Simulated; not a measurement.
# CaSn3N2: a trial structure relaxed, part 2 of 3

Where does this trial cell of CaSn3N2 go when cell and atoms are let free?

DFT PBE, scalar-relativistic, plane waves, PAW.

### 3 A loose first relaxation

input.yaml

```yaml
crystal:
  lattice:
    - [2.91300135, 1.68182211, 4.25440375]
    - [-2.91300135, 1.68182211, 4.25440375]
    - [0.0, -3.36364422, 4.25440375]
  atoms:
    - { symbol: Ca, position: [0.0, 0.0, 0.0] }
    - { symbol: Sn, position: [0.0, 0.5, 0.0] }
    - { symbol: Sn, position: [0.5, 0.0, 0.0] }
    - { symbol: Sn, position: [0.0, 0.0, 0.5] }
    - { symbol: "N", position: [0.62768799, 0.62768799, 0.62768799] }
    - { symbol: "N", position: [0.37231201, 0.37231201, 0.37231201] }
basis:
  ecutwfc: 420
kpoints:
  mp_grid: { grid: [6, 6, 6] }
hamiltonian:
  xc: pbe
scf:
  occupations: { method: gaussian, width: 0.1 }
  lower_state_search: "off"
output:
  forces: true
  stress: true
  eigenvalues: true
relax:
  adjacent_minimum: "off"
  f_tol: 0.04
  max_steps: 70
  cell: { stress_tol: 0.4 }
```

Run with:

```sh
dft run input.yaml --threads 1 --pin off --max-ram 2560MiB --backend cpu --events-out ev --progress --plain --runs-dir out
```

Output:

```text
Warning: RAYON_NUM_THREADS=1 ignored (pool sized by the plan → 1); use --threads N
Engine: dft, aarch64-unknown-linux-gnu
Pseudopotentials: kind: paw
Pseudopotential: Ca, paw, valence charge 10, recommended cutoff 420 eV (normal), Ca.paw
Pseudopotential: Sn, paw, valence charge 14, recommended cutoff 420 eV (normal), Sn.paw
Pseudopotential: N, paw, valence charge 5, recommended cutoff 420 eV (normal), N.paw
Functional definition: PBE
  parameter kappa = 0.804
  parameter beta = 0.06672455060314922
  exchange = pbe_x(kappa = kappa, mu = beta*pi^2/3)
  correlation = pbe_c(beta = beta)
Crystal: 6 atoms, lattice volume = 125.058 Å³
Basis set: ecut = 420 eV, 2463 PW (Γ), exchange–correlation on 80×80×80 points (8 copies of the dense FFT grid, shifted against one another)
Bands: 38, of which v1, the nominal top of the filled ones, is band 31 counted from 1 (30 counted from 0)
Symmetry: 12 space group operations
Space group: R-3m (ITA 166), of the structure as read, at distance tolerance 5.0e-5 Å
k-points: 32 of 216
Non-local potential: Ca, projectors of the file, l = 0: 3, l = 1: 2, l = 2: 2
Non-local potential: Sn, projectors of the file, l = 0: 2, l = 1: 2, l = 2: 2, l = 3: 2
Non-local potential: N, projectors of the file, l = 0: 2, l = 1: 2, l = 2: 1
PAW form: soft (Blöchl's): semilocal exchange-correlation on the pseudo side does not see the compensation charge
PAW one-centre angular grid: Ca, 110 points (default); XC on 64 Gauss nodes
PAW one-centre angular grid: Sn, 590 points (default); XC on 64 Gauss nodes
PAW one-centre angular grid: N, 110 points (default); XC on 64 Gauss nodes
Initial density: superposition of atomic densities (neutral atoms: chi_scale 0, normalization atom), corrected by the library's trained network
Initial wavefunctions: pseudopotential atomic-orbital guess
Functional: x = pbe(κ = 0.804, μ = 0.2195149727645171), c = pbe(β = 0.06672455060314922)
SCF iter   1: F=—  HF=-20646.413597 eV  |F-HF|=—  |Δ(HF+E_count)|=         —  Δρ=4.02e-3  dr2=4.10e-2  ethr=1.77e-3  ⟨swp⟩=8.8  Hψ=5814  notcnv=0
preconditioner: auto → Kerker (q_TF=auto, 2.427 Å⁻¹)  [metal: Δε(μ)=0.033 eV  Ē_g=16.738 eV  σ=0.100 eV  W_gap=0.19  n_scr=26 (ndim 8)  ℏωp=25.7 eV  f_vac=0.000  D(μ)=4.31/eV (n_scr^D=26)]
SCF iter   2: F=—  HF=-20646.408371 eV  |F-HF|=—  |Δ(HF+E_count)|=   5.23e-3  Δρ=2.12e-3  dr2=1.32e-2  ethr=6.61e-5  ⟨swp⟩=1.1  Hψ=1497  notcnv=0  defer=19
SCF iter   3: F=—  HF=-20646.405789 eV  |F-HF|=—  |Δ(HF+E_count)|=   2.58e-3  Δρ=8.04e-4  dr2=2.06e-3  ethr=2.14e-5  ⟨swp⟩=2.0  Hψ=1458  notcnv=0  defer=19
SCF iter   4: F=—  HF=-20646.405449 eV  |F-HF|=—  |Δ(HF+E_count)|=   3.40e-4  Δρ=1.50e-4  dr2=5.00e-5  ethr=3.33e-6  ⟨swp⟩=2.0  Hψ=1455  notcnv=0  defer=19
SCF iter   5: F=—  HF=-20646.405451 eV  |F-HF|=—  |Δ(HF+E_count)|=   2.44e-6  Δρ=5.95e-5  dr2=7.56e-6  ethr=8.07e-8  ⟨swp⟩=2.8  Hψ=2254  notcnv=0  defer=22
SCF iter   6: F=—  HF=-20646.405453 eV  |F-HF|=—  |Δ(HF+E_count)|=   1.19e-6  Δρ=1.66e-5  dr2=5.97e-7  ethr=1.22e-8  ⟨swp⟩=2.8  Hψ=2080  notcnv=0  defer=22
SCF iter   7: F=—  HF=-20646.405453 eV  |F-HF|=—  |Δ(HF+E_count)|=   7.80e-9  Δρ=7.27e-6  dr2=1.09e-7  ethr=1.61e-10  ⟨swp⟩=10.3  Hψ=5796  notcnv=0
SCF iter   8: F=-20646.405453 eV  HF=-20646.405453 eV  |F-HF|=7.79e-10  |Δ(HF+E_count)|=   8.20e-9  Δρ=2.20e-6  dr2=8.45e-9  ethr=1.61e-10  ⟨swp⟩=4.0  Hψ=3669  notcnv=0
SCF 1 converged in 8 iterations: F = -20646.405453 eV  dr2 = 8.45e-9
relax step   1: F+E_penalty+E_count = -20646.40545262 eV  Δ(F+E_penalty+E_count) = +0.000e0 eV  max|allowed force component| = 8.308e-1 eV/Å  Δτ_max = 0.0000 Å  P = +7.903 GPa  Ω = 125.058 Å³  (8 SCF iters, dr2 threshold 1.00e-7 eV, accepted)
Crystal: 6 atoms, lattice volume = 134.744 Å³
Basis set: ecut = 420 eV, 2601 PW (Γ), exchange–correlation on 80×80×80 points (8 copies of the dense FFT grid, shifted against one another)
Initial density: handed on by an earlier stage of this run
Initial wavefunctions: those handed on with the density
iter 1 solved again at ethr=1.79e-3 eV; its pass at ethr=3.10e-3 eV (dr2=1.11e0 eV) is discarded
SCF iter   1: F=—  HF=-20647.189546 eV  |F-HF|=—  |Δ(HF+E_count)|=         —  Δρ=1.83e-2  dr2=1.09e0  ethr=1.79e-3  ⟨swp⟩=1.0  Hψ=7274  notcnv=0
preconditioner: auto → Kerker (q_TF=auto, 2.397 Å⁻¹)  [metal: Δε(μ)=0.054 eV  Ē_g=16.659 eV  σ=0.100 eV  W_gap=0.28  n_scr=26 (ndim 8)  ℏωp=24.8 eV  f_vac=0.000  D(μ)=4.78/eV (n_scr^D=32)]
SCF iter   2: F=—  HF=-20647.085510 eV  |F-HF|=—  |Δ(HF+E_count)|=   1.04e-1  Δρ=6.77e-3  dr2=1.78e-1  ethr=1.76e-3  ⟨swp⟩=2.0  Hψ=1384  notcnv=0
SCF iter   3: F=—  HF=-20647.061152 eV  |F-HF|=—  |Δ(HF+E_count)|=   2.44e-2  Δρ=2.16e-3  dr2=9.35e-3  ethr=2.87e-4  ⟨swp⟩=2.0  Hψ=1493  notcnv=0
SCF iter   4: F=—  HF=-20647.060323 eV  |F-HF|=—  |Δ(HF+E_count)|=   8.29e-4  Δρ=4.49e-4  dr2=5.85e-4  ethr=1.51e-5  ⟨swp⟩=2.0  Hψ=1546  notcnv=0
SCF iter   5: F=—  HF=-20647.060237 eV  |F-HF|=—  |Δ(HF+E_count)|=   8.57e-5  Δρ=1.62e-4  dr2=4.19e-5  ethr=9.44e-7  ⟨swp⟩=2.0  Hψ=1542  notcnv=0
SCF iter   6: F=—  HF=-20647.060244 eV  |F-HF|=—  |Δ(HF+E_count)|=   6.59e-6  Δρ=5.05e-5  dr2=5.03e-6  ethr=6.75e-8  ⟨swp⟩=2.7  Hψ=2190  notcnv=0
SCF iter   7: F=—  HF=-20647.060245 eV  |F-HF|=—  |Δ(HF+E_count)|=   1.46e-6  Δρ=2.19e-5  dr2=1.20e-6  ethr=8.12e-9  ⟨swp⟩=2.0  Hψ=2119  notcnv=0
SCF iter   8: F=-20647.060245 eV  HF=-20647.060245 eV  |F-HF|=2.28e-8  |Δ(HF+E_count)|=   7.84e-8  Δρ=4.94e-6  dr2=8.83e-8  ethr=9.68e-10  ⟨swp⟩=6.7  Hψ=4769  notcnv=0
SCF 2 converged in 8 iterations: F = -20647.060245 eV  dr2 = 8.83e-8
relax step   2: F+E_penalty+E_count = -20647.06024534 eV  Δ(F+E_penalty+E_count) = -6.548e-1 eV  max|allowed force component| = 9.122e-1 eV/Å  Δτ_max = 0.1129 Å  P = +2.952 GPa  Ω = 134.744 Å³  energy of the carried Pulay correction = -9.739e-3 eV  (8 SCF iters, dr2 threshold 6.00e-7 eV, accepted)
Crystal: 6 atoms, lattice volume = 138.701 Å³
Basis set: ecut = 420 eV, 2709 PW (Γ), exchange–correlation on 80×80×80 points (8 copies of the dense FFT grid, shifted against one another)
iter 1 solved again at ethr=3.42e-4 eV; its pass at ethr=3.10e-3 eV (dr2=2.12e-1 eV) is discarded
SCF iter   1: F=—  HF=-20647.687919 eV  |F-HF|=—  |Δ(HF+E_count)|=         —  Δρ=1.31e-2  dr2=2.13e-1  ethr=3.42e-4  ⟨swp⟩=1.0  Hψ=6317  notcnv=0
preconditioner: auto → Kerker (q_TF=auto, 2.386 Å⁻¹)  [metal: Δε(μ)=0.026 eV  Ē_g=16.675 eV  σ=0.100 eV  W_gap=0.14  n_scr=26 (ndim 8)  ℏωp=24.4 eV  f_vac=0.003  D(μ)=7.03/eV (n_scr^D=58)]
SCF iter   2: F=—  HF=-20647.646471 eV  |F-HF|=—  |Δ(HF+E_count)|=   4.14e-2  Δρ=5.96e-3  dr2=4.76e-2  ethr=3.42e-4  ⟨swp⟩=2.0  Hψ=1397  notcnv=0
SCF iter   3: F=—  HF=-20647.636465 eV  |F-HF|=—  |Δ(HF+E_count)|=   1.00e-2  Δρ=1.32e-3  dr2=3.11e-3  ethr=7.68e-5  ⟨swp⟩=2.0  Hψ=1634  notcnv=0
SCF iter   4: F=—  HF=-20647.636426 eV  |F-HF|=—  |Δ(HF+E_count)|=   3.92e-5  Δρ=2.74e-4  dr2=2.07e-4  ethr=5.02e-6  ⟨swp⟩=2.0  Hψ=1450  notcnv=0
SCF iter   5: F=—  HF=-20647.636407 eV  |F-HF|=—  |Δ(HF+E_count)|=   1.95e-5  Δρ=7.21e-5  dr2=1.01e-5  ethr=3.34e-7  ⟨swp⟩=2.0  Hψ=1543  notcnv=0
SCF iter   6: F=—  HF=-20647.636407 eV  |F-HF|=—  |Δ(HF+E_count)|=   4.27e-7  Δρ=1.90e-5  dr2=8.43e-7  ethr=1.64e-8  ⟨swp⟩=2.0  Hψ=1460  notcnv=0
SCF iter   7: F=-20647.636407 eV  HF=-20647.636407 eV  |F-HF|=1.18e-8  |Δ(HF+E_count)|=   1.18e-7  Δρ=5.92e-6  dr2=6.98e-8  ethr=9.68e-10  ⟨swp⟩=7.5  Hψ=5636  notcnv=0
SCF 3 converged in 7 iterations: F = -20647.636407 eV  dr2 = 6.98e-8
relax step   3: F+E_penalty+E_count = -20647.63640716 eV  Δ(F+E_penalty+E_count) = -5.762e-1 eV  max|allowed force component| = 1.310e0 eV/Å  Δτ_max = 0.1952 Å  P = +1.278 GPa  Ω = 138.701 Å³  energy of the carried Pulay correction = -1.351e-2 eV  (7 SCF iters, dr2 threshold 6.00e-7 eV, accepted)
[... from here on, the SCF cycles and remarks between the steps are left out ...]
relax step   4: F+E_penalty+E_count = -20648.28379122 eV  Δ(F+E_penalty+E_count) = -6.474e-1 eV  max|allowed force component| = 1.600e0 eV/Å  Δτ_max = 0.1910 Å  P = +0.687 GPa  Ω = 140.540 Å³  energy of the carried Pulay correction = -1.523e-2 eV  (6 SCF iters, dr2 threshold 6.00e-7 eV, accepted)
relax step   5: F+E_penalty+E_count = -20649.03404677 eV  Δ(F+E_penalty+E_count) = -7.503e-1 eV  max|allowed force component| = 1.671e0 eV/Å  Δτ_max = 0.1924 Å  P = +0.523 GPa  Ω = 141.911 Å³  energy of the carried Pulay correction = -1.649e-2 eV  (6 SCF iters, dr2 threshold 6.00e-7 eV, accepted)
relax step   6: F+E_penalty+E_count = -20649.78017540 eV  Δ(F+E_penalty+E_count) = -7.461e-1 eV  max|allowed force component| = 1.408e0 eV/Å  Δτ_max = 0.1952 Å  P = +1.140 GPa  Ω = 142.676 Å³  energy of the carried Pulay correction = -1.719e-2 eV  (7 SCF iters, dr2 threshold 6.00e-7 eV, accepted)
relax step   7: F+E_penalty+E_count = -20650.44759461 eV  Δ(F+E_penalty+E_count) = -6.674e-1 eV  max|allowed force component| = 8.999e-1 eV/Å  Δτ_max = 0.1963 Å  P = +2.119 GPa  Ω = 144.163 Å³  energy of the carried Pulay correction = -1.854e-2 eV  (7 SCF iters, dr2 threshold 6.00e-7 eV, accepted)
relax step   8: F+E_penalty+E_count = -20650.96066773 eV  Δ(F+E_penalty+E_count) = -5.131e-1 eV  max|allowed force component| = 2.303e-1 eV/Å  Δτ_max = 0.1942 Å  P = +2.676 GPa  Ω = 148.333 Å³  energy of the carried Pulay correction = -2.225e-2 eV  (6 SCF iters, dr2 threshold 6.00e-7 eV, accepted)
relax step   9: F+E_penalty+E_count = -20651.14655687 eV  Δ(F+E_penalty+E_count) = -1.859e-1 eV  max|allowed force component| = 1.913e-1 eV/Å  Δτ_max = 0.0758 Å  P = +0.308 GPa  Ω = 155.669 Å³  energy of the carried Pulay correction = -2.850e-2 eV  (6 SCF iters, dr2 threshold 6.00e-7 eV, accepted)
relax step  10: F+E_penalty+E_count = -20651.15977103 eV  Δ(F+E_penalty+E_count) = -1.321e-2 eV  max|allowed force component| = 1.622e-1 eV/Å  Δτ_max = 0.0619 Å  P = +0.408 GPa  Ω = 157.819 Å³  energy of the carried Pulay correction = -3.027e-2 eV  (5 SCF iters, dr2 threshold 6.00e-7 eV, accepted)
relax step  11: F+E_penalty+E_count = -20651.16377863 eV  Δ(F+E_penalty+E_count) = -4.008e-3 eV  max|allowed force component| = 1.150e-2 eV/Å  Δτ_max = 0.0191 Å  P = -0.038 GPa  Ω = 158.054 Å³  energy of the carried Pulay correction = -3.046e-2 eV  (5 SCF iters, dr2 threshold 6.00e-7 eV, accepted)
relax step  12: F+E_penalty+E_count = -20651.51064216 eV  Δ(F+E_penalty+E_count) = -3.469e-1 eV  max|allowed force component| = 4.391e-2 eV/Å  Δτ_max = 0.0000 Å  P = +2.073 GPa  Ω = 158.054 Å³  stress off target by 5.01e0 GPa  SCF on the basis re-selected at this cell (its energy is not comparable with the rows above)  (7 SCF iters)
relax step  13: F+E_penalty+E_count = -20651.64935290 eV  Δ(F+E_penalty+E_count) = -1.387e-1 eV  max|allowed force component| = 5.738e-2 eV/Å  Δτ_max = 0.0487 Å  P = +0.889 GPa  Ω = 164.480 Å³  energy of the carried Pulay correction = -7.723e-3 eV  (6 SCF iters, dr2 threshold 6.00e-7 eV, accepted)
relax step  14: F+E_penalty+E_count = -20651.68697364 eV  Δ(F+E_penalty+E_count) = -3.762e-2 eV  max|allowed force component| = 2.541e-2 eV/Å  Δτ_max = 0.0485 Å  P = +0.013 GPa  Ω = 171.072 Å³  energy of the carried Pulay correction = -1.761e-2 eV  (6 SCF iters, dr2 threshold 6.00e-7 eV, accepted)
iter 1 solved again at ethr=1.42e-6 eV; its pass at ethr=3.10e-3 eV (dr2=8.78e-4 eV) is discarded
SCF iter   1: F=—  HF=-20651.711436 eV  |F-HF|=—  |Δ(HF+E_count)|=         —  Δρ=4.65e-4  dr2=1.15e-4  ethr=1.42e-6  ⟨swp⟩=3.1  Hψ=8630  notcnv=0
preconditioner: auto → LDOS  [metal: Δε(μ)=0.018 eV  Ē_g=17.091 eV  σ=0.100 eV  W_gap=0.10  n_scr=34 (ndim 8)  ℏωp=22.0 eV  f_vac=0.181  D(μ)=4.00/eV (n_scr^D=20)  β→1.0]
SCF iter   2: F=—  HF=-20651.711627 eV  |F-HF|=—  |Δ(HF+E_count)|=   1.91e-4  Δρ=1.41e-4  dr2=3.78e-5  ethr=1.86e-7  ⟨swp⟩=2.0  Hψ=1604  notcnv=0
SCF iter   3: F=—  HF=-20651.711617 eV  |F-HF|=—  |Δ(HF+E_count)|=   9.96e-6  Δρ=2.24e-5  dr2=6.63e-7  ethr=6.10e-8  ⟨swp⟩=2.0  Hψ=1413  notcnv=0
SCF iter   4: F=—  HF=-20651.711632 eV  |F-HF|=—  |Δ(HF+E_count)|=   1.50e-5  Δρ=1.16e-5  dr2=2.65e-7  ethr=1.07e-9  ⟨swp⟩=2.0  Hψ=2086  notcnv=0
SCF iter   5: F=-20651.711632 eV  HF=-20651.711632 eV  |F-HF|=7.79e-10  |Δ(HF+E_count)|=   6.78e-8  Δρ=1.25e-6  dr2=2.50e-9  ethr=6.19e-12  ⟨swp⟩=6.2  Hψ=6524  notcnv=0
SCF 15 converged in 5 iterations: F = -20651.711632 eV  dr2 = 2.50e-9
relax step  15: F+E_penalty+E_count = -20651.71163182 eV  Δ(F+E_penalty+E_count) = -2.466e-2 eV  max|allowed force component| = 3.011e-2 eV/Å  Δτ_max = 0.0000 Å  P = +0.059 GPa  Ω = 171.072 Å³  stress off target by 2.01e-1 GPa  SCF on the basis re-selected at this cell (its energy is not comparable with the rows above)  (5 SCF iters)
basis re-selected at this cell: Δ(F+E_penalty+E_count) = -2.466e-2 eV, ΔP = +0.046 GPa vs the last step (what re-selecting the basis moved, of the pressure what is left beyond the Pulay correction that the steps carried, after the strain that the cell walked since its last selection, with what the two solves' SCF thresholds leave and, on support functions, any second-order correction that the steps lacked; it is no measure of the basis error at this ecutwfc). This SCF's stress stands 2.01e-1 GPa from its target on what of the cell is left free (relax.cell.stress_tol is 4.00e-1 GPa) and its largest allowed force component is 3.01e-2 eV/Å (relax.f_tol is 4.00e-2 eV/Å): within both
SCF converged after 5 iterations
Free energy (F): -20651.711632 eV
Harris-Foulkes:  -20651.711632 eV  (|F-HF|=7.79e-10)
Internal energy: -20651.691637 eV  (E = F + TS)
E sigma→0 (E₀):  -20651.701634 eV
Entropy (-TS):   -0.019995 eV (-3.333 meV/atom)
Fermi energy:    5.771900 eV
--- Per-component energies (eV) ---
  E_band       = -626.779023
  E_kinetic    = 1086.021921
  E_local      = -5904.920028  (includes V_loc(G=0)·N_el)
  E_nonlocal   = 62.086984
  E_hartree    = 2956.520300
  E_xc         = -1398.086569
  E_vxc        = -603.422590  (∫ρ·V_xc dr)
  E_paw        = -13528.237730  (= ΣΔE_a)
  E_vpaw       = -1179.587460  (= ΣTr[D̂ρ^β])
  E_aug_tail   = 0.000158  (compensation charges beyond the density's cutoff)
  E_ewald      = -3925.076673
  E_smearing   = -0.019995  (= −TS)
  E_closure    = 0.000000  (closes the sum)
  Σ components = -20651.711632   (vs F -20651.711632, Δ=0.00e0)
--- Forces (eV/Å), atoms counted from 1 ---
  atom   1  Ca     0.00000000     0.00000000     0.00000000
  atom   2  Sn     0.00000000     0.00000000    -0.00000000
  atom   3  Sn     0.00000000    -0.00000000     0.00000000
  atom   4  Sn    -0.00000000     0.00000000     0.00000000
  atom   5  N      0.00000000     0.00000000     0.03010946
  atom   6  N      0.00000000    -0.00000000    -0.03010946
  max |Σ_I F_I| component: 6.94e-18 eV/Å
--- Stress (GPa, compression-positive) ---
       -0.011367       0.000000       0.000000
        0.000000      -0.011367       0.000000
        0.000000       0.000000       0.201176
  P = ⅓ Tr σ = 0.0595 GPa (0.595 kbar)
--- Band table (eV; the first three rows and the last of 32) ---
  k-point 0: bands = ["-36.2175", "-17.2279", "-17.2279", "-17.1393", "-15.9830", "-15.8475", "-15.8475", "-15.7719", "-15.6034", "-15.5726", "-15.5726", "-15.4999", "-15.4999", "-15.4428", "-15.4103", "-15.4103", "-15.3366", "-15.3366", "-15.2630", "-8.1569", "-7.8157", "-1.9732", "0.1486", "0.1486", "1.2057", "2.3272", "2.3272", "4.2177", "4.2304", "4.7101", "4.7101", "5.9704", "5.9704", "8.2420", "8.9438", "8.9438", "9.0358", "9.0358"]
  k-point 1: bands = ["-36.2175", "-17.2284", "-17.2280", "-17.1407", "-15.9521", "-15.8395", "-15.8121", "-15.7534", "-15.5952", "-15.5722", "-15.5634", "-15.5126", "-15.5001", "-15.4494", "-15.4324", "-15.4134", "-15.3691", "-15.3466", "-15.2909", "-8.1238", "-7.8241", "-1.9715", "-0.4295", "-0.0002", "1.6474", "2.4108", "2.4536", "4.2707", "4.4800", "4.6725", "4.9912", "5.9854", "6.0702", "8.3080", "8.7483", "8.9214", "8.9809", "9.0296"]
  k-point 2: bands = ["-36.2175", "-17.2296", "-17.2282", "-17.1433", "-15.8899", "-15.8024", "-15.7160", "-15.7065", "-15.5722", "-15.5717", "-15.5536", "-15.5386", "-15.5005", "-15.4867", "-15.4733", "-15.4460", "-15.4244", "-15.4131", "-15.3166", "-8.0436", "-7.8542", "-1.9229", "-1.1496", "-0.2395", "1.8691", "2.6018", "2.6321", "4.3904", "4.9899", "5.0241", "5.7681", "5.9208", "6.3669", "7.9063", "8.5217", "8.7057", "8.7630", "9.0125"]
  k-point 31: bands = ["-36.2175", "-17.2306", "-17.2306", "-17.1561", "-15.9829", "-15.8475", "-15.8475", "-15.7609", "-15.5951", "-15.5713", "-15.5713", "-15.4991", "-15.4991", "-15.4428", "-15.4102", "-15.4102", "-15.3351", "-15.3351", "-15.2629", "-8.1026", "-7.8519", "-1.9257", "0.2038", "0.2038", "0.7665", "2.1931", "2.1931", "4.0262", "4.5940", "4.5940", "5.2898", "6.3719", "6.3719", "7.0598", "8.5728", "8.5728", "8.8985", "8.8985"]
--- Relaxed structure (13 steps of the walk, 13 accepted, 2 SCFs on fresh bases) ---
  F+E_penalty+E_count = -20651.71163182 eV   max|allowed force component| = 3.011e-2 eV/Å   (the final SCF, on the basis selected at the relaxed cell)
  cell:  # Å, volume = 171.0723 Å³
    - [2.919651018627072, 1.6856613015441049, 5.79331712312534]
    - [-2.919651018627072, 1.6856613015441049, 5.79331712312534]
    - [-1.5282512533369314e-33, -3.3713226030882097, 5.79331712312534]
  atoms:
    - { symbol: Ca, position: [8.154954620735338e-19, 8.154954620735297e-19, 8.154954620735317e-19] }
    - { symbol: Sn, position: [5.551115123125783e-17, 0.5, -2.7755575615628914e-17] }
    - { symbol: Sn, position: [0.5, 5.551115123125783e-17, -2.7755575615628914e-17] }
    - { symbol: Sn, position: [-2.7755575615628914e-17, -2.7755575615628914e-17, 0.5000000000000001] }
    - { symbol: N, position: [0.7446758248768539, 0.7446758248768539, 0.7446758248768539] }
    - { symbol: N, position: [0.2553241751231457, 0.2553241751231457, 0.2553241751231457] }
```

Wall time 2.1 min (1 thread of Arm Neoverse V2, shared host); peak memory 0.51 GiB.

Step by step:

| step | energy from step 1 (eV/cell) | largest force component (eV/Å) | pressure (GPa) | volume (Å³) |
| --- | --- | --- | --- | --- |
| 1 | 0.0000 | 0.8308 | 7.90 | 125.06 |
| 2 | -0.6548 | 0.9122 | 2.95 | 134.74 |
| 3 | -1.2310 | 1.3103 | 1.28 | 138.70 |
| 4 | -1.8783 | 1.6001 | 0.69 | 140.54 |
| 5 | -2.6286 | 1.6712 | 0.52 | 141.91 |
| 6 | -3.3747 | 1.4083 | 1.14 | 142.68 |
| 7 | -4.0421 | 0.8999 | 2.12 | 144.16 |
| 8 | -4.5552 | 0.2303 | 2.68 | 148.33 |
| 9 | -4.7411 | 0.1913 | 0.31 | 155.67 |
| 10 | -4.7543 | 0.1622 | 0.41 | 157.82 |
| 11 | -4.7583 | 0.0115 | -0.04 | 158.05 |
| 12 | -5.1052 | 0.0439 | 2.07 | 158.05 |
| 13 | -5.2439 | 0.0574 | 0.89 | 164.48 |
| 14 | -5.2815 | 0.0254 | 0.01 | 171.07 |
| 15 | -5.3062 | 0.0301 | 0.06 | 171.07 |

Step 1 is the start. Steps 12, 15 each repeat the geometry before them on a plane-wave basis chosen anew, so the energy can jump there without any move.

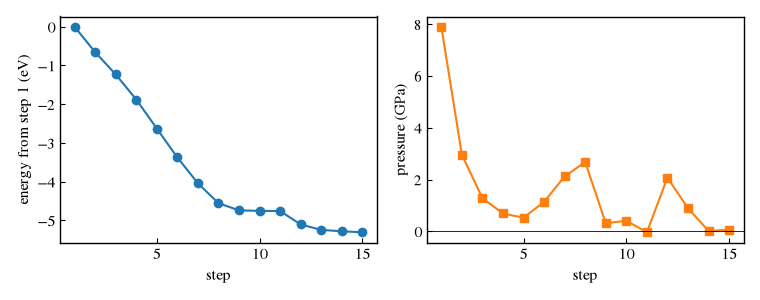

Energy and pressure along the relaxation.

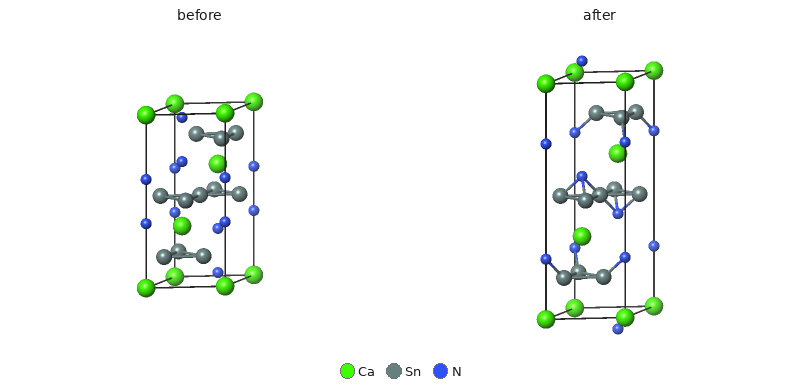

Before and after, at one scale.

Lengths and angles in the start's conventional setting:

|  | before | after | change |
| --- | --- | --- | --- |
| a (Å) | 5.826 | 5.839 | +0.2 % |
| b (Å) | 5.826 | 5.839 | +0.2 % |
| c (Å) | 12.763 | 17.380 | +36.2 % |
| volume (Å³/atom) | 20.84 | 28.51 | +36.8 % |
| shortest distance (Å) | 2.712 | 2.284 | -15.8 % |
| space group (0.01 Å) | R-3m | R-3m | same |

The run keeps the 12 symmetry operations of the start, so it could not have lowered the symmetry.

[end of part 2 of 3]
